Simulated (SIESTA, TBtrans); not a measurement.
# point contact of two Al(111) tips, apexes (Al and Al) 3.21 Å apart as built, 3 x 3 cell (relaxed at zero bias, lead layers held): electron transport, part 3 of 3

The experiment to be met: the first peak of the conductance histogram of aluminium at 4.2 K lies at about 0.8 G0 and is taken as a one-atom contact (Quantum properties of atomic-sized conductors (review, 2002), arXiv cond-mat/0208239). Aim: how much does the transmission of point contact of two Al(111) tips, apexes (Al and Al) 3.21 Å apart as built, 3 x 3 cell (relaxed at zero bias, lead layers held) hang on the level of theory, and what does each level cost? The current runs along the third cell vector; the first and last atoms are layers of the leads.

SIESTA 5.4.2 and TBtrans 5.4.2; PBE, numerical atomic orbitals (SZP), PseudoDojo norm-conserving files converted to PSML; other levels are named step by step (the session's first sound run).

So far, transmission at the Fermi level: step 5 (transmission at zero bias, case PBE, SZP, periodic) 1.11; step 7 (case basis SZ) 1.14. Also open channels of the lead: step 5 12.1.

### 9. Transmission at zero bias, case functional LDA

This step: LDA, numerical atomic orbitals (SZP), PseudoDojo norm-conserving files converted to PSML; Hamiltonian of the periodic cell between leads' self-energies (TBtrans 5.4.2).

File TBT.fdf:

```
TS.Voltage 0 eV
TBT.HS DEV.TSHS
%block TBT.k
  4 0 0 0.0
  0 4 0 0.0
  0 0 1 0.0
%endblock TBT.k
%block TBT.Contour.line
  from -0.62 eV to 0.62 eV
  delta 0.04 eV
  method mid-rule
%endblock TBT.Contour.line
TBT.T.Bulk true
TBT.DOS.Gf true
TBT.T.Eig 5
TBT.Elecs.Eta 0.0001 eV
%include DEV.fdf
```

Run with:

```sh
OMP_NUM_THREADS=1 mpirun -n 8 tbtrans TBT.fdf > lda.tbt0.out
```

Output:

```text
[set-up: chosen lines alone; mixer, timer, moment and ruler lines and repeats of a warning are left out throughout]
                           *  WELCOME TO TBtrans  *
reinit: Reading from file TBT.fdf
reinit: System Label: DEV
tbt: Number of transport k-points = 10
tbt: Electronic temperature (reference)             =  300.0000 K
tbt: No applied bias
tbt:           >> Electrodes <<
tbt: >> Left
tbt:   Chemical shift                               =    0.000000 eV
tbt:   Electronic temperature                       =  300.000000 K
[...]
Overlap          :  S(169,12166)|@R=2 =   0.00
 Right principal cell is extending out with 3456 elements:
    Atom 2 connects with atom 19
    Orbital 16 connects with orbital 169
    Hamiltonian value: |H(16,18394)|@R=-2 =  0.647E-07 eV
    Overlap          :  S(16,18394)|@R=-2 =   0.00
Region (17): [A]-device
  [ 28 -- 44 ]
  [ 1 -- 27 ]
  [ 28 -- 32 ]
  [ 45 -- 71 ]
  [ 32 -- 44 ]
Region (2): [TRI] device region
tbt: [memory] sum of electrode and sparse: 38.487 MB
tbt: Estimated file size of DEV.TBT.nc: 792.918 kB
[...]
Currents (ensure entire Fermi function window):
Left -> Right, V [V] / I [A]:  0.00000     V /  0.00000     A
Left -> Right, V [V] / P [W]:  0.00000     V /  0.00000     W
```

Run time: 55 s. Hardware: 8 MPI ranks of Arm Neoverse V2, shared host; peak memory 0.75 GiB.

One spin. Table of transmission by energy, zero at the Fermi level:

| energy (eV) | transmission |
| --- | --- |
| -0.600 | 1.06 |
| -0.520 | 1.07 |
| -0.440 | 1.08 |
| -0.400 | 1.08 |
| -0.320 | 1.09 |
| -0.240 | 1.10 |
| -0.160 | 1.12 |
| -0.120 | 1.14 |
| -0.080 | 1.16 |
| -0.040 | 1.10 |
| 0.000 | 1.12 |
| 0.040 | 1.13 |
| 0.120 | 1.15 |
| 0.160 | 1.15 |
| 0.240 | 1.18 |
| 0.320 | 1.20 |
| 0.400 | 1.17 |
| 0.440 | 1.17 |
| 0.520 | 1.19 |
| 0.600 | 1.22 |

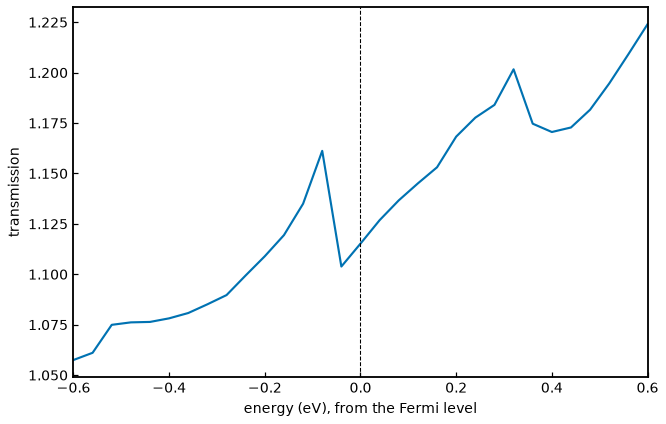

Transmission against energy.

The conductance is 1.12 G0, 1.0 % over that of the case PBE, SZP, periodic. The largest eigenchannels at the Fermi level pass 0.99, 0.072 and 0.051 (means over the transverse mesh).

### 10. Levels compared

This step: transmission of one junction over levels of basis, functional and code, with cost (SIESTA post-processed).

The levels are set side by side. They share one geometry, unless a row names other leads, so they differ by the settings that each row names.

Times from shared hosts. Ladder, by row:

```
             level  program  T at E_F, sum over listed spins  conductance (G0)  r.m.s. of T(E) from the first row  core-minutes, all zero-bias steps
PBE, SZP, periodic  TBtrans                            1.108              1.11                                  0                               17.9
          basis SZ  TBtrans                             1.14             1.124                            0.02245                               3.16
    functional LDA  TBtrans                            1.115             1.121                            0.02005                              17.72
```

1e-10 stands for smaller values and for energies where a level's lead has no channel. Transmission against energy, zero at the Fermi level:

| energy (eV) | PBE, SZP, periodic | basis SZ | functional LDA |
| --- | --- | --- | --- |
| -0.600 | 1.04 | 1.06 | 1.06 |
| -0.520 | 1.06 | 1.07 | 1.07 |
| -0.400 | 1.07 | 1.07 | 1.08 |
| -0.320 | 1.08 | 1.08 | 1.09 |
| -0.240 | 1.10 | 1.09 | 1.10 |
| -0.120 | 1.18 | 1.11 | 1.14 |
| -0.040 | 1.09 | 1.13 | 1.10 |
| 0.000 | 1.11 | 1.14 | 1.12 |
| 0.040 | 1.12 | 1.10 | 1.13 |
| 0.120 | 1.14 | 1.13 | 1.15 |
| 0.240 | 1.17 | 1.16 | 1.18 |
| 0.280 | 1.18 | 1.16 | 1.18 |
| 0.320 | 1.15 | 1.17 | 1.20 |
| 0.400 | 1.15 | 1.18 | 1.17 |
| 0.520 | 1.18 | 1.21 | 1.19 |
| 0.600 | 1.21 | 1.22 | 1.22 |

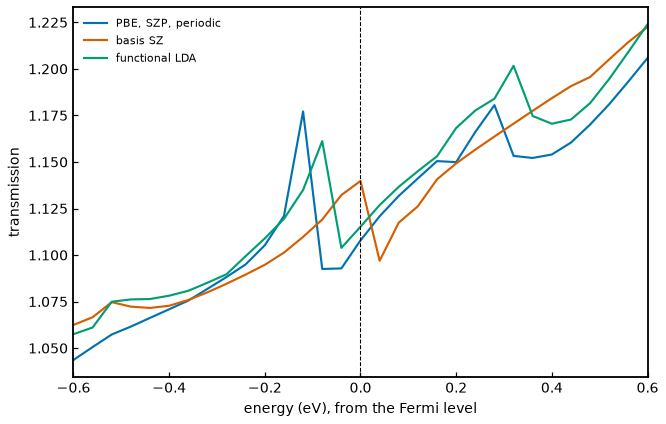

Transmission, plotted against energy.

### 11. Outcome

| Property | Result |
| --- | --- |
| conductance, PBE, SZP, periodic | 1.11 G₀ |
| conductance, basis SZ | 1.12 G₀ |
| conductance, functional LDA | 1.12 G₀ |
| largest force component left on a free atom in the relaxation shown, at its settings | 0.0286 eV/Å |

The conductance is 1.11 G0 by PBE, SZP, periodic and spans 1.11 (PBE, SZP, periodic) to 1.12 G0 (basis SZ) over the 3 levels of the ladder counted here; side tests aren't counted. So the choice hardly matters here. Against the experiment, the case PBE, SZP, periodic gives 1.11 G0, which is higher; 0 of the 3 cases fall between 0.7 and 0.9 G0. A histogram averages over many geometries, of which this is one. Among rungs that give a conductance the cost spans 3.2 to 18 core-minutes on shared hosts, where costs within about 30 % count as alike and the number of cycles enters too; among the ladder's rungs the cheapest within 10 % of the conductance by PBE, SZP, periodic is basis SZ, a match at the Fermi level that need not hold over the whole curve. The lower face lies in the electrode layer itself, so the junction's own Hamiltonian is kept there and the leads enter by their self-energies alone. The transverse mesh and the energy step were not refined, so the conductance is not shown to be converged. After the relaxation the apexes stand 3.11 Å apart. Of the session's 11 records, 2 are not shown: repeated electrode runs and relaxations, cycles of the same form as earlier ones, some side tests of settings, or summaries that rest on unsound runs.

[Logs are printed without paths, hosts, clocks, repeated set-up lines and the standing remarks that a program may print on its own settings, such as how far it seeks lower states.]

[Hosts, paths, dates, database ids (printed as entryN), source tags and the programs' standing remarks are cut or masked in the printed files.]

[The hand estimate by Mott's formula is printed only where it lies within 25 % of the full integral.]
